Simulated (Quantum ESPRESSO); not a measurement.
# Grüneisen parameters and expansion of AlAs (F-43m)

Wanted: mode Grüneisen parameters of AlAs and a free-energy fit over volumes.

What experiment has found for this phase:
- heat capacity C_P per formula unit 45.8 J/mol/K and bulk modulus 77 GPa near room temperature (given in “High-Throughput Prediction of Finite-Temperature Properties using the Quasi-Harmonic Approximation”, 2016, arXiv:1603.06924)

Main program and level: Quantum ESPRESSO 7.5; DFT LDA, scalar-relativistic, plane waves, GBRV ultrasoft pseudopotentials.

## Step 1: The structure

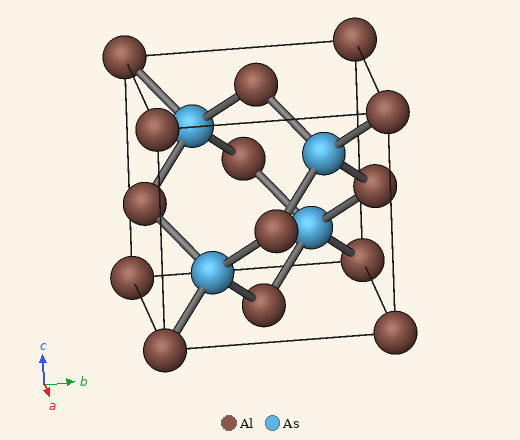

The starting structure, seen slightly off an axis (aluminium brown, arsenic blue). This picture shows the conventional cell, with its axes. Bonds to atoms that aren't drawn are left out. Some periodic images of atoms are drawn too.

## Step 2: A first coarse run

A cheap single point shows whether the cell is a metal or an insulator and how far it is from rest; that sets the k-mesh and the occupations of what follows.

File probe.in:

```
&control
   calculation = 'scf'
   prefix = 'x'
   outdir = './tmp'
   pseudo_dir = './pseudo'
   tprnfor = .true.
   tstress = .true.
   verbosity = 'high'
/
&system
   ibrav = 0
   nat = 2
   ntyp = 2
   ecutwfc = 40.0
   ecutrho = 240.0
   occupations = 'smearing'
   smearing = 'gaussian'
   degauss = 0.01
/
&electrons
   conv_thr = 1.0d-07
   mixing_beta = 0.7
   electron_maxstep = 100
/
ATOMIC_SPECIES
 Al     26.9815  Al.upf
 As     74.9216  As.upf
CELL_PARAMETERS angstrom
     0.000000000    2.830400000    2.830400000
     2.830400000    0.000000000    2.830400000
     2.830400000    2.830400000    0.000000000
ATOMIC_POSITIONS crystal
 Al     0.000000000   0.000000000   0.000000000
 As     0.250000000   0.250000000   0.250000000
K_POINTS automatic
 6 6 6 0 0 0
```

Command:

```bash
$ OMP_NUM_THREADS=1 mpirun -n 8 pw.x -nk 8 -in probe.in > probe.out
```

The program printed:

```text
Program PWSCF v.7.5

     This program is part of the open-source Quantum ESPRESSO suite
     for quantum simulation of materials; please cite
         "P. Giannozzi et al., J. Phys.:Condens. Matter 21 395502 (2009);
         "P. Giannozzi et al., J. Phys.:Condens. Matter 29 465901 (2017);
         "P. Giannozzi et al., J. Chem. Phys. 152 154105 (2020);
     in publications or presentations arising from this work. More details at

     Message from routine setup:
     using ibrav=0 with symmetry is DISCOURAGED, use correct ibrav instead

     G-vector sticks info
     --------------------
     sticks:   dense  smooth     PW     G-vecs:    dense   smooth      PW
     Sum         955     637    199                19195    10417    1837

     Using Slab Decomposition

     bravais-lattice index     =            0
     lattice parameter (alat)  =       7.5642  a.u.
     unit-cell volume          =     306.0343 (a.u.)^3
     number of atoms/cell      =            2
     number of atomic types    =            2
     number of electrons       =         8.00
     number of Kohn-Sham states=            8
     kinetic-energy cutoff     =      40.0000  Ry
     charge density cutoff     =     240.0000  Ry
     scf convergence threshold =      1.0E-07
     mixing beta               =       0.7000
     number of iterations used =            8  plain     mixing
     Exchange-correlation= SLA  PZ   NOGX NOGC
                           (   1   1   0   0   0   0   0)

     celldm(1)=   7.564177  celldm(2)=   0.000000  celldm(3)=   0.000000
     celldm(4)=   0.000000  celldm(5)=   0.000000  celldm(6)=   0.000000

     crystal axes: (cart. coord. in units of alat)
               a(1) = (   0.000000   0.707107   0.707107 )
               a(2) = (   0.707107   0.000000   0.707107 )
               a(3) = (   0.707107   0.707107   0.000000 )

     reciprocal axes: (cart. coord. in units 2 pi/alat)
               b(1) = ( -0.707107  0.707107  0.707107 )
               b(2) = (  0.707107 -0.707107  0.707107 )
               b(3) = (  0.707107  0.707107 -0.707107 )

     PseudoPot. # 1 for Al read from file:
     ./pseudo/Al.upf
     Pseudo is Ultrasoft + core correction, Zval =  3.0
     Using radial grid of  893 points,  3 beta functions with:
                l(1) =   0
                l(2) =   1
                l(3) =   2
     Q(r) pseudized with  8 coefficients,  rinner =    0.900   0.900   0.900
                                                       0.900   0.900

     PseudoPot. # 2 for As read from file:
     ./pseudo/As.upf
     Pseudo is Ultrasoft + core correction, Zval =  5.0
     Using radial grid of  875 points,  6 beta functions with:
                l(1) =   0
                l(2) =   0
                l(3) =   1
                l(4) =   1
                l(5) =   2
                l(6) =   2
     Q(r) pseudized with  8 coefficients,  rinner =    1.300   1.300   1.300
                                                       1.300   1.300

     atomic species   valence    mass     pseudopotential
     Al                3.00    26.98150     Al( 1.00)
     As                5.00    74.92160     As( 1.00)

     24 Sym. Ops. (no inversion) found

                                    s                        frac. trans.

      isym =  1     identity

 cryst.   s( 1) = (     1          0          0      )
                  (     0          1          0      )
                  (     0          0          1      )

 cart.    s( 1) = (  1.0000000 -0.0000000  0.0000000 )
                  ( -0.0000000  1.0000000  0.0000000 )
                  ( -0.0000000  0.0000000  1.0000000 )

      isym =  2     180 deg rotation - cart. axis [0,0,1]

 cryst.   s( 2) = (     0          1         -1      )
                  (     1          0         -1      )
                  (     0          0         -1      )

 cart.    s( 2) = ( -1.0000000  0.0000000  0.0000000 )
                  (  0.0000000 -1.0000000  0.0000000 )
                  (  0.0000000 -0.0000000  1.0000000 )

      isym =  3     180 deg rotation - cart. axis [0,1,0]

 cryst.   s( 3) = (     0         -1          1      )
                  (     0         -1          0      )
                  (     1         -1          0      )

 cart.    s( 3) = ( -1.0000000 -0.0000000 -0.0000000 )
                  (  0.0000000  1.0000000 -0.0000000 )
                  (  0.0000000  0.0000000 -1.0000000 )

      isym =  4     180 deg rotation - cart. axis [1,0,0]

 cryst.   s( 4) = (    -1          0          0      )
                  (    -1          0          1      )
                  (    -1          1          0      )

 cart.    s( 4) = (  1.0000000  0.0000000 -0.0000000 )
                  ( -0.0000000 -1.0000000 -0.0000000 )
                  ( -0.0000000 -0.0000000 -1.0000000 )

      isym =  5     120 deg rotation - cart. axis [-1,-1,-1]

 cryst.   s( 5) = (     0          0          1      )
[...]
cart.    s( 5) = (  0.0000000  1.0000000 -0.0000000 )
[...]
isym =  6     120 deg rotation - cart. axis [-1,1,1]

 cryst.   s( 6) = (     1         -1          0      )
[...]
cart.    s( 6) = ( -0.0000000 -1.0000000 -0.0000000 )
[...]
isym =  7     120 deg rotation - cart. axis [1,1,-1]

 cryst.   s( 7) = (    -1          1          0      )
[...]
cart.    s( 7) = ( -0.0000000  1.0000000  0.0000000 )
[...]
isym =  8     120 deg rotation - cart. axis [1,-1,1]

 cryst.   s( 8) = (     0          0         -1      )
[...]
cart.    s( 8) = (  0.0000000 -1.0000000  0.0000000 )
[...]
isym =  9     120 deg rotation - cart. axis [1,1,1]

 cryst.   s( 9) = (     0          1          0      )
[...]
cart.    s( 9) = ( -0.0000000  0.0000000  1.0000000 )
[...]
isym = 10     120 deg rotation - cart. axis [-1,1,-1]

 cryst.   s(10) = (    -1          0          1      )
[...]
cart.    s(10) = (  0.0000000 -0.0000000  1.0000000 )
[...]
isym = 11     120 deg rotation - cart. axis [1,-1,-1]

 cryst.   s(11) = (     1          0         -1      )
[...]
cart.    s(11) = (  0.0000000  0.0000000 -1.0000000 )
[...]
isym = 12     120 deg rotation - cart. axis [-1,-1,1]

 cryst.   s(12) = (     0         -1          0      )
[...]
cart.    s(12) = ( -0.0000000 -0.0000000 -1.0000000 )
[...]
occupation numbers
     1.0000   1.0000   1.0000   1.0000   0.0000   0.0000   0.0000   0.0000

          k = 0.1179 0.1179-0.1179 (  1315 PWs)   bands (ev):

    -7.0367   2.4884   4.3669   4.3669   7.2926   9.3002   9.3002   9.7104

     occupation numbers
     1.0000   1.0000   1.0000   1.0000   0.0000   0.0000   0.0000   0.0000

          k = 0.2357 0.2357-0.2357 (  1308 PWs)   bands (ev):

    -6.3597   0.0883   3.9626   3.9626   6.8450   9.4431   9.4431  11.9846

     occupation numbers
     1.0000   1.0000   1.0000   1.0000   0.0000   0.0000   0.0000   0.0000

          k =-0.3536-0.3536 0.3536 (  1308 PWs)   bands (ev):

    -5.8887  -0.9903   3.8000   3.8000   6.6174   9.2626   9.2626  12.2362

     occupation numbers
     1.0000   1.0000   1.0000   1.0000   0.0000   0.0000   0.0000   0.0000

          k = 0.2357 0.0000-0.0000 (  1311 PWs)   bands (ev):

    -6.9464   2.5733   3.8398   3.8398   7.8270   8.4081  10.1941  10.1942

     occupation numbers
     1.0000   1.0000   1.0000   1.0000   0.0000   0.0000   0.0000   0.0000

          k = 0.3536 0.1179-0.1179 (  1315 PWs)   bands (ev):

    -6.3942   0.7368   3.1781   3.3905   7.6164   9.0277  10.1124  10.7955

     occupation numbers
     1.0000   1.0000   1.0000   1.0000   0.0000   0.0000   0.0000   0.0000

          k =-0.2357-0.4714 0.4714 (  1310 PWs)   bands (ev):

    -5.7825  -0.6808   2.4859   3.3565   7.4881   9.3160  10.3643  11.6673

     occupation numbers
     1.0000   1.0000   1.0000   1.0000   0.0000   0.0000   0.0000   0.0000

          k =-0.1179-0.3536 0.3536 (  1315 PWs)   bands (ev):

    -5.9497  -0.3309   2.2789   3.7426   7.7987   9.4061  10.0261  11.9624

     occupation numbers
     1.0000   1.0000   1.0000   1.0000   0.0000   0.0000   0.0000   0.0000

          k = 0.0000-0.2357 0.2357 (  1313 PWs)   bands (ev):

[...]
occupation numbers
[...]
k = 0.4714 0.0000-0.0000 (  1299 PWs)   bands (ev):

[...]
occupation numbers
[...]
k =-0.1179-0.5893 0.5893 (  1300 PWs)   bands (ev):

[...]
occupation numbers
[...]
k =-0.0000-0.4714 0.4714 (  1316 PWs)   bands (ev):

[...]
occupation numbers
[...]
k =-0.7071 0.0000 0.0000 (  1298 PWs)   bands (ev):

    -5.3432  -0.8409   2.4388   2.4388   5.9613   6.8122  14.8265  14.8265

     occupation numbers
     1.0000   1.0000   1.0000   1.0000   0.0000   0.0000   0.0000   0.0000

          k =-0.2357-0.4714 0.7071 (  1300 PWs)   bands (ev):

    -5.8364  -0.0553   1.8765   2.9630   8.2199   9.0719   9.6985  12.4788

     occupation numbers
     1.0000   1.0000   1.0000   1.0000   0.0000   0.0000   0.0000   0.0000

          k =-0.1179-0.3536 0.5893 (  1302 PWs)   bands (ev):

    -5.4781  -0.5361   1.4190   2.5787   8.4881   9.1145  11.2426  11.9611

     occupation numbers
     1.0000   1.0000   1.0000   1.0000   0.0000   0.0000   0.0000   0.0000

          k =-0.7071 0.2357 0.0000 (  1300 PWs)   bands (ev):

    -5.3189  -0.6028   1.6628   1.9063   7.7193   8.6475  11.6666  12.3609

     occupation numbers
     1.0000   1.0000   1.0000   1.0000   0.0000   0.0000   0.0000   0.0000

     the Fermi energy is     5.3143 ev

!    total energy              =     -46.51731152 Ry
     estimated scf accuracy    <          9.5E-09 Ry
     smearing contrib. (-TS)   =      -0.00000000 Ry
     internal energy E=F+TS    =     -46.51731152 Ry

     The total energy is F=E-TS. E is the sum of the following terms:
     one-electron contribution =       4.03387839 Ry
     hartree contribution      =       1.64356488 Ry
     xc contribution           =     -35.37346785 Ry
     ewald contribution        =     -16.82128693 Ry

     convergence has been achieved in   6 iterations

     Forces acting on atoms (cartesian axes, Ry/au):

     atom    1 type  1   force =     0.00000000   -0.00000000    0.00000000
     atom    2 type  2   force =     0.00000000    0.00000000   -0.00000000
     The non-local contrib.  to forces
     atom    1 type  1   force =     0.00000000    0.00000000   -0.00000000
     atom    2 type  2   force =    -0.00000000    0.00000000   -0.00000000
     The ionic contribution  to forces
     atom    1 type  1   force =     0.00000000    0.00000000    0.00000000
     atom    2 type  2   force =     0.00000000   -0.00000000    0.00000000
     The local contribution  to forces
     atom    1 type  1   force =     0.00000000    0.00000000   -0.00000000
     atom    2 type  2   force =    -0.00000000   -0.00000000   -0.00000000
     The core correction contribution to forces
     atom    1 type  1   force =    -0.00000000   -0.00000000    0.00000000
     atom    2 type  2   force =    -0.00000000   -0.00000000   -0.00000000
     The Hubbard contrib.    to forces
     atom    1 type  1   force =     0.00000000    0.00000000    0.00000000
     atom    2 type  2   force =     0.00000000    0.00000000    0.00000000
     The SCF correction term to forces
     atom    1 type  1   force =    -0.00000000   -0.00000000   -0.00000000
     atom    2 type  2   force =     0.00000000   -0.00000000   -0.00000000

     Total force =     0.000000     Total SCF correction =     0.000000

     Computing stress (Cartesian axis) and pressure

          total   stress  (Ry/bohr**3)                   (kbar)     P=       -9.54
  -0.00006484  -0.00000000  -0.00000000           -9.54       -0.00       -0.00
  -0.00000000  -0.00006484   0.00000000           -0.00       -9.54        0.00
  -0.00000000   0.00000000  -0.00006484           -0.00        0.00       -9.54

     kinetic stress (kbar)   1980.91      0.00      0.00
                                0.00   1980.91     -0.00
                                0.00     -0.00   1980.91

     local   stress (kbar)   3956.38      0.00      0.00
                                0.00   3956.38      0.00
                                0.00      0.00   3956.38

     nonloc. stress (kbar)  -2341.98      0.00      0.00
                                0.00  -2341.98     -0.00
                                0.00     -0.00  -2341.98

     hartree stress (kbar)    263.34     -0.00      0.00
                               -0.00    263.34      0.00
                                0.00      0.00    263.34

     exc-cor stress (kbar)  13463.13      0.00      0.00
                                0.00  13463.13      0.00
                                0.00      0.00  13463.13

     corecor stress (kbar) -14636.09      0.00      0.00
                                0.00 -14636.09      0.00
                                0.00      0.00 -14636.09

     ewald   stress (kbar)  -2695.23      0.00      0.00
                                0.00  -2695.23      0.00
                                0.00      0.00  -2695.23

     hubbard stress (kbar)      0.00      0.00      0.00
                                0.00      0.00      0.00
                                0.00      0.00      0.00

     DFT-D   stress (kbar)      0.00      0.00      0.00
[...]
XDM     stress (kbar)      0.00      0.00      0.00
[...]
dft-nl  stress (kbar)      0.00      0.00      0.00
                                0.00      0.00      0.00
                                0.00      0.00      0.00

     TS-vdW  stress (kbar)      0.00      0.00      0.00
                                0.00      0.00      0.00
                                0.00      0.00      0.00

     MDB     stress (kbar)      0.00      0.00      0.00
                                0.00      0.00      0.00
                                0.00      0.00      0.00

     3D-RISM stress (kbar)      0.00      0.00      0.00
                                0.00      0.00      0.00
                                0.00      0.00      0.00

     Writing all to output data dir ./tmp/x.save/ :
     XML data file, charge density, pseudopotentials, collected wavefunctions

   JOB DONE.
```

Wall time 1.5 s (8 MPI ranks of Arm Neoverse V1, shared host); 11 s of CPU time.

Numbers from this step:

| Property | Result |
| --- | --- |
| volume per atom | 22.67 Å³ |
| pressure | -0.9540 GPa |
| gap on the k-mesh | 1.327 eV |

The start is under -0.95 GPa at this level and looks like an insulator or semiconductor on this mesh.

(Part 1 of 8 ends here.)

[Logs are printed without paths, hosts, clocks, repeated set-up lines and the standing remarks that a program may print on its own settings, such as how far it seeks lower states.]

[Hosts, paths, dates, database ids (printed as entryN), source tags and the programs' standing remarks are cut or masked in the printed files.]

[A step with changed settings may run another functional than the one named; its input shows which.]

[Of the runs on displaced cells, only some may be shown.]
